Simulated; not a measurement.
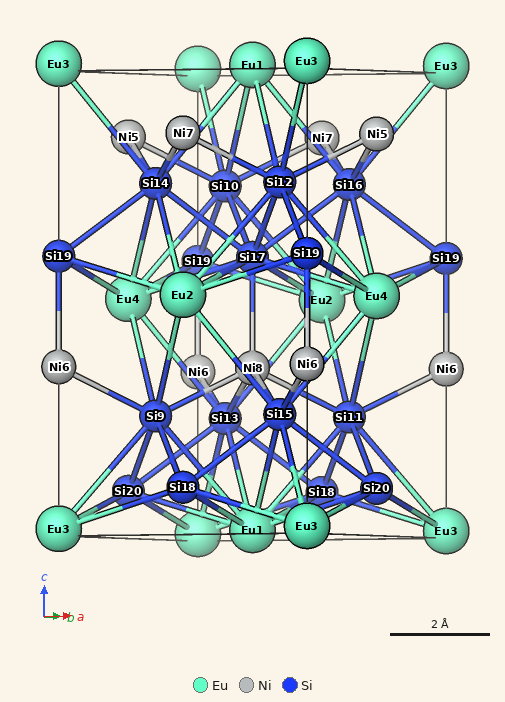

*The input geometry (ball-and-stick view of the cell of the calculation, seen at an oblique angle; atoms are numbered from 1 in the order of the input). An atom can appear more than once, as a periodic image.*

# EuNiSi3: single-point calculation (part 1 of 2)

- system: EuNiSi3 (20 atoms in the cell)
- method: DFT, PBEsol, plane waves, PAW, spin-polarised

The structure derives from a Materials Project entry. Figures and captions count atoms from 1; the log counts them from 0 in places.

Input
```yaml
crystal:
  lattice:
    - [4.0916936944, 4.0916936944, 0.0]
    - [4.0916936944, -4.0916936944, 0.0]
    - [0.0, 0.0, -9.456668576]
  atoms:
    - { symbol: Eu, position: [0.5, 0.5, 0.0156117033], spin: 7.21 }
    - { symbol: Eu, position: [0.5, 0.0, 0.5156117033], spin: 7.21 }
    - { symbol: Eu, position: [0.0, 0.0, 0.0156117033], spin: 7.21 }
    - { symbol: Eu, position: [0.0, 0.5, 0.5156117033], spin: 7.21 }
    - { symbol: Ni, position: [0.0, 0.5, 0.8637726788] }
    - { symbol: Ni, position: [0.0, 0.0, 0.3637726788] }
    - { symbol: Ni, position: [0.5, 0.0, 0.8637726788] }
    - { symbol: Ni, position: [0.5, 0.5, 0.3637726788] }
    - { symbol: Si, position: [0.25, 0.25, 0.2594662556] }
    - { symbol: Si, position: [0.25, 0.75, 0.7594662556] }
    - { symbol: Si, position: [0.75, 0.75, 0.2594662556] }
    - { symbol: Si, position: [0.75, 0.25, 0.7594662556] }
    - { symbol: Si, position: [0.25, 0.75, 0.2594662556] }
    - { symbol: Si, position: [0.25, 0.25, 0.7594662556] }
    - { symbol: Si, position: [0.75, 0.25, 0.2594662556] }
    - { symbol: Si, position: [0.75, 0.75, 0.7594662556] }
    - { symbol: Si, position: [0.5, 0.5, 0.6016831067] }
    - { symbol: Si, position: [0.5, 0.0, 0.1016831067] }
    - { symbol: Si, position: [0.0, 0.0, 0.6016831067] }
    - { symbol: Si, position: [0.0, 0.5, 0.1016831067] }
basis:
  ecutwfc: 420
  xc_grid: 2
kpoints:
  mp_grid: { grid: [4, 4, 2], shift: [0.5, 0.5, 0.5] }
hamiltonian:
  xc: pbesol
scf:
  occupations: { method: gaussian, width: 0.05 }
  lower_state_search: "off"
  convergence: { dr2_threshold: 0.0001 }
  mixing: { preconditioner: ldos }
output:
  forces: true
  eigenvalues: true
  stress: true
magnetization:
  spin_polarized: true
```

Hardware: 8 threads of Arm Neoverse V2, 24 GiB of memory available, shared host.

Launched with:
```bash
dft run input.yaml --threads 8 --pin off --max-ram 14336MiB --backend cpu --events-out ev --progress --plain --runs-dir out
```

What the program printed
```
Warning: scf.convergence.dr2_threshold = 1e-4 eV is looser than this run's default, which is 1e-7 eV or tighter. The error in the forces grows as the threshold's square root, so leave the key out unless less accurate forces are enough
Warning: output.stress: scf.convergence.dr2_threshold = 1e-4 eV is looser than the 2e-9 eV advised for a printed stress (1e-10 eV for each atom of the cell: 20). What an SCF threshold leaves in a stress goes as its square root, and in the free energy as the threshold itself, and one threshold admits the most on a small cell: of the crystals measured, under no hybrid functional and no lock of the moments, on runs that ended without the residual-converged pass, on stresses that held no estimate of that error, the worst erred by over 100 MPa in a component at 1e-7 eV an atom and by under 5 at 1e-10. Set scf.convergence.dr2_threshold to 2e-9 eV or tighter. The threshold is an SCF's pass mark: one that does not reach it within its budget of iterations ends unconverged, or closes short of it on a stop that the run arms, and scf.convergence.dr2_threshold's page says what that costs each kind of run
Engine: dft, aarch64-unknown-linux-gnu
Pseudopotentials: kind: paw
Pseudopotential: Eu, paw, valence charge 17, recommended cutoff 420 eV (normal), Eu.paw
Pseudopotential: Ni, paw, valence charge 18, recommended cutoff 420 eV (normal), Ni.paw
Pseudopotential: Si, paw, valence charge 4, recommended cutoff 420 eV (normal), Si.paw
Functional definition: PBEsol
  exchange = pbesol_x
  correlation = pbesol_c
Crystal: 20 atoms, lattice volume = 316.646 Å³
Basis set: ecut = 420 eV, 6211 PW (Γ), exchange–correlation on 80×80×128 points (8 copies of the dense FFT grid, shifted against one another)
Bands: 131, of which v1, the nominal top of the filled ones, is band 94 counted from 1 (93 counted from 0)
Symmetry: 32 space group operations
Space group: I4mm (ITA 107), of the structure as read, at distance tolerance 6.8e-5 Å
Magnetic group: BNS 107.227 (UNI 887), of the structure as read, at distance tolerance 6.8e-5 Å
k-points: 3 of 32 (time reversal used)
Non-local potential: Eu, projectors of the file, l = 0: 3, l = 1: 2, l = 2: 2, l = 3: 3
Non-local potential: Ni, projectors of the file, l = 0: 3, l = 1: 2, l = 2: 3, l = 3: 1
Non-local potential: Si, projectors of the file, l = 0: 2, l = 1: 2, l = 2: 2
PAW form: soft (Blöchl's): semilocal exchange-correlation on the pseudo side does not see the compensation charge
PAW frozen core: Eu, regenerated for the run's functional, and the local potential with it (the file was generated under x = pbe(κ = 0.804, μ = 0.2195149727645171), c = pbe(β = 0.06672455060314922))
PAW frozen core: Ni, regenerated for the run's functional, and the local potential with it (the file was generated under x = pbe(κ = 0.804, μ = 0.2195149727645171), c = pbe(β = 0.06672455060314922))
PAW frozen core: Si, regenerated for the run's functional, and the local potential with it (the file was generated under x = pbe(κ = 0.804, μ = 0.2195149727645171), c = pbe(β = 0.06672455060314922))
PAW one-centre angular grid: Eu, 590 points (default); XC on 64 Gauss nodes
PAW one-centre angular grid: Ni, 590 points (default); XC on 64 Gauss nodes
PAW one-centre angular grid: Si, 110 points (default); XC on 64 Gauss nodes
Initial density: superposition of atomic densities (chi_scale 0.1, normalization cell)
Starting moments: Σ|m| = 28.84 μB on 4 of 20 sites
Initial wavefunctions: pseudopotential atomic-orbital guess
Functional: x = pbesol(κ = 0.804, μ = 0.12345679012345678), c = pbesol(β = 0.046)
spin=Collinear: LDOS preconditioning applied to the charge; magnetization (m = ρ↑ − ρ↓) channel mixes plain (no charge-response kernel on spin).
SCF iter   1: F=—  HF=-65343.044110 eV  |F-HF|=—  |Δ(HF+E_count)|=         —  Δρ=1.91e-1 (↑1.91e-1 ↓1.72e-1)  dr2=2.08e1  dr2_m=9.23e1  M=27.342 μB ∫|m|=28.647 μB  β_m=1.00  ethr=3.10e-3  ⟨swp⟩=6.5  Hψ=3300  notcnv=0  defer=3
SCF iter   2: F=—  HF=-65324.060770 eV  |F-HF|=—  |Δ(HF+E_count)|=    1.90e1  Δρ=3.30e-2 (↑3.30e-2 ↓2.36e-2)  dr2=9.07e0  dr2_m=1.03e0  M=26.502 μB ∫|m|=28.302 μB  β_m=1.00  ethr=3.10e-3  ⟨swp⟩=2.7  Hψ=1785  notcnv=0  defer=103
SCF iter   3: F=—  HF=-65327.925472 eV  |F-HF|=—  |Δ(HF+E_count)|=    3.86e0  Δρ=1.93e-2 (↑1.93e-2 ↓5.83e-3)  dr2=1.65e0  dr2_m=2.24e-1  M=26.019 μB ∫|m|=27.412 μB  β_m=0.30  ethr=3.10e-3  ⟨swp⟩=3.7  Hψ=1749  notcnv=0  defer=101
SCF iter   4: F=—  HF=-65340.217568 eV  |F-HF|=—  |Δ(HF+E_count)|=    1.23e1  Δρ=5.76e-3 (↑5.76e-3 ↓4.34e-3)  dr2=3.03e-1  dr2_m=1.62e-2  M=26.483 μB ∫|m|=27.957 μB  β_m=1.00  ethr=8.80e-4  ⟨swp⟩=2.3  Hψ=1290  notcnv=0  defer=108
SCF iter   5: F=—  HF=-65345.132184 eV  |F-HF|=—  |Δ(HF+E_count)|=    4.91e0  Δρ=9.58e-3 (↑9.58e-3 ↓4.09e-3)  dr2=5.27e-1  dr2_m=3.28e-2  M=26.508 μB ∫|m|=28.081 μB  β_m=1.00  ethr=1.61e-4  ⟨swp⟩=3.7  Hψ=1370  notcnv=0  defer=108
SCF iter   6: F=—  HF=-65347.711581 eV  |F-HF|=—  |Δ(HF+E_count)|=    2.58e0  Δρ=9.96e-3 (↑9.96e-3 ↓2.79e-3)  dr2=4.69e-1  dr2_m=4.71e-2  M=26.508 μB ∫|m|=28.072 μB  β_m=1.00  ethr=1.61e-4  ⟨swp⟩=2.7  Hψ=1375  notcnv=0  defer=110
SCF iter   7: F=—  HF=-65348.731836 eV  |F-HF|=—  |Δ(HF+E_count)|=    1.02e0  Δρ=5.40e-3 (↑5.40e-3 ↓2.22e-3)  dr2=1.62e-1  dr2_m=1.43e-2  M=26.491 μB ∫|m|=27.915 μB  β_m=1.00  ethr=1.61e-4  ⟨swp⟩=3.8  Hψ=1381  notcnv=0  defer=110
SCF iter   8: F=—  HF=-65349.137007 eV  |F-HF|=—  |Δ(HF+E_count)|=   4.05e-1  Δρ=1.26e-3 (↑1.26e-3 ↓9.72e-4)  dr2=1.12e-2  dr2_m=1.20e-3  M=26.461 μB ∫|m|=27.777 μB  β_m=0.30  ethr=8.64e-5  ⟨swp⟩=3.3  Hψ=1411  notcnv=0  defer=104
Mixer restart at iter 8: flushing history
spin-set hold released at iteration 8 (site moments contracting): the magnetisation degrees of freedom join the quasi-Newton model from the next iteration; the mixer history was flushed
SCF iter   9: F=—  HF=-65349.292968 eV  |F-HF|=—  |Δ(HF+E_count)|=   1.56e-1  Δρ=1.15e-3 (↑7.29e-4 ↓1.15e-3)  dr2=8.11e-3  dr2_m=8.89e-4  M=26.461 μB ∫|m|=27.770 μB  β_m=0.63  ethr=5.93e-6  ⟨swp⟩=2.3  Hψ=1111  notcnv=0  defer=105
SCF iter  10: F=—  HF=-65349.453176 eV  |F-HF|=—  |Δ(HF+E_count)|=   1.60e-1  Δρ=3.15e-3 (↑3.15e-3 ↓2.33e-3)  dr2=5.61e-2  dr2_m=4.89e-3  M=26.435 μB ∫|m|=27.699 μB  β_m=0.49  ethr=4.31e-6  ⟨swp⟩=3.0  Hψ=1424  notcnv=0  defer=105
SCF iter  11: F=—  HF=-65349.448239 eV  |F-HF|=—  |Δ(HF+E_count)|=   4.94e-3  Δρ=1.26e-3 (↑1.26e-3 ↓6.14e-4)  dr2=1.48e-3  dr2_m=2.48e-3  M=26.444 μB ∫|m|=27.714 μB  β_m=0.74  ethr=4.31e-6  ⟨swp⟩=2.0  Hψ=1373  notcnv=0  defer=105
SCF iter  12: F=—  HF=-65349.449225 eV  |F-HF|=—  |Δ(HF+E_count)|=   9.86e-4  Δρ=1.12e-3 (↑1.12e-3 ↓3.88e-4)  dr2=4.87e-3  dr2_m=7.43e-4  M=26.463 μB ∫|m|=27.763 μB  β_m=0.74  ethr=7.86e-7  ⟨swp⟩=2.5  Hψ=1162  notcnv=0  defer=105
SCF iter  13: F=—  HF=-65349.448852 eV  |F-HF|=—  |Δ(HF+E_count)|=   3.73e-4  Δρ=2.24e-4 (↑2.24e-4 ↓3.33e-5)  dr2=1.20e-4  dr2_m=4.64e-5  M=26.451 μB ∫|m|=27.729 μB  β_m=0.81  ethr=7.86e-7  ⟨swp⟩=2.0  Hψ=1154  notcnv=0  defer=105
SCF iter  14: F=-65349.448842 eV  HF=-65349.448844 eV  |F-HF|=1.89e-6  |Δ(HF+E_count)|=   8.05e-6  Δρ=1.82e-5 (↑1.41e-5 ↓1.82e-5)  dr2=2.04e-6  dr2_m=4.02e-7  M=26.453 μB ∫|m|=27.736 μB  ethr=5.32e-8  ⟨swp⟩=12.3  Hψ=3863  notcnv=0
SCF 1 converged in 14 iterations: F = -65349.448842 eV  dr2 = 2.04e-6
  greatest PAW one-centre occupation: 1.001 electrons in one spin orbital (limit 2), on the Ni atom at site 7 (counted from 0), in its partial waves of l = 1
```

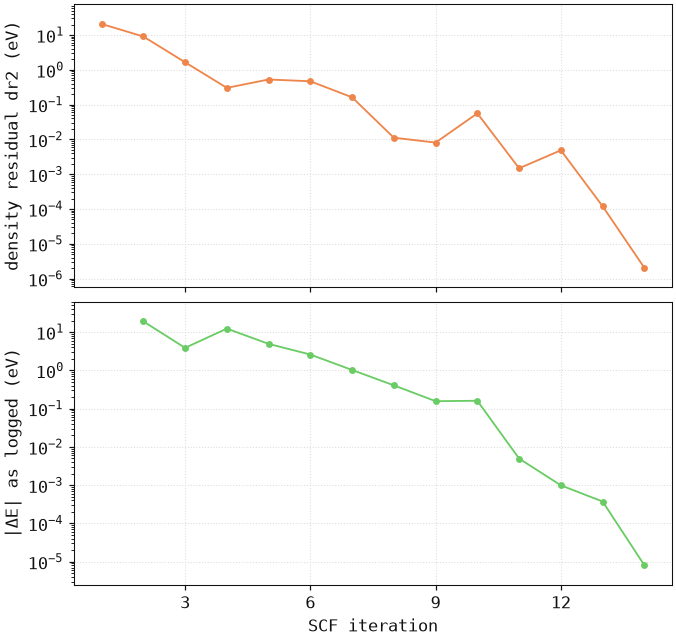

*Convergence of the self-consistent field: density residual dr2 and size of the energy change against the SCF iteration.*

The residual falls unevenly and jumps up by a factor of two or more 2 times on the way down.

```
SCF converged after 14 iterations
Magnetization: 26.4531 μB (107.2265 up, 80.7735 down)
Absolute magnetization: 27.7523 μB (∫|ρ↑−ρ↓|, with the PAW one-centre terms)
Spin contamination: 0.8147 ħ² per cell (⟨S²⟩ above its minimum at these occupations)
Per-site moments (μB) at R_I (Å): [(6.560305796906708, 1.2398003811579281), (6.56030579690671, 1.2398003811579281), (6.560305796906708, 1.2398003811579281), (6.56030579690671, 1.2398003811579281), (-0.0030507709832700634, 0.9280590278126659), (-0.0030507709832704698, 0.9280590278126655), (-0.003050770983270156, 0.9280590278126659), (-0.0030507709832704294, 0.9280590278126655), (-0.025551918093265187, 0.9368797738222514), (-0.02555191809326491, 0.9368797738222511), (-0.02555191809326511, 0.9368797738222514), (-0.02555191809326497, 0.9368797738222511), (-0.025551918093265166, 0.9368797738222514), (-0.025551918093264972, 0.9368797738222511), (-0.02555191809326514, 0.9368797738222514), (-0.025551918093264993, 0.9368797738222511), (-0.028242968023783656, 0.9280590278126655), (-0.02824296802378398, 0.9280590278126659), (-0.028242968023783573, 0.9280590278126655), (-0.028242968023783996, 0.9280590278126659)]
Free energy (F): -65349.448842 eV
Harris-Foulkes:  -65349.448844 eV  (|F-HF|=1.89e-6)
Internal energy: -65349.445420 eV  (E = F + TS)
E sigma→0 (E₀):  -65349.447131 eV
Entropy (-TS):   -0.003422 eV (-0.171 meV/atom)
Fermi energy:    13.248871 eV
--- Per-component energies (eV) ---
  E_band       = -1083.663506
  E_kinetic    = 3095.201921
  E_local      = -27504.913445  (includes V_loc(G=0)·N_el)
  E_nonlocal   = 4676.710680
  E_hartree    = 11735.328546
  E_xc         = -1739.772014
  E_vxc        = -1863.366227  (∫ρ·V_xc dr)
  E_paw        = -37472.987920  (= ΣΔE_a)
  E_vpaw       = -2957.998577  (= ΣTr[D̂ρ^β])
  E_aug_tail   = 0.002027  (compensation charges beyond the density's cutoff)
  E_ewald      = -18142.530422
  E_core_change = 3.515208  (= ΣΔE_core)
  E_smearing   = -0.003422  (= −TS)
  E_closure    = 0.000000  (closes the sum)
  Σ components = -65349.448842   (vs F -65349.448842, Δ=0.00e0)
```

Run time: the run behind this (20 atoms in its input) took 6.7 s of wall time on 8 threads of Arm Neoverse V2. The machine was shared with other jobs. The program was a development build.
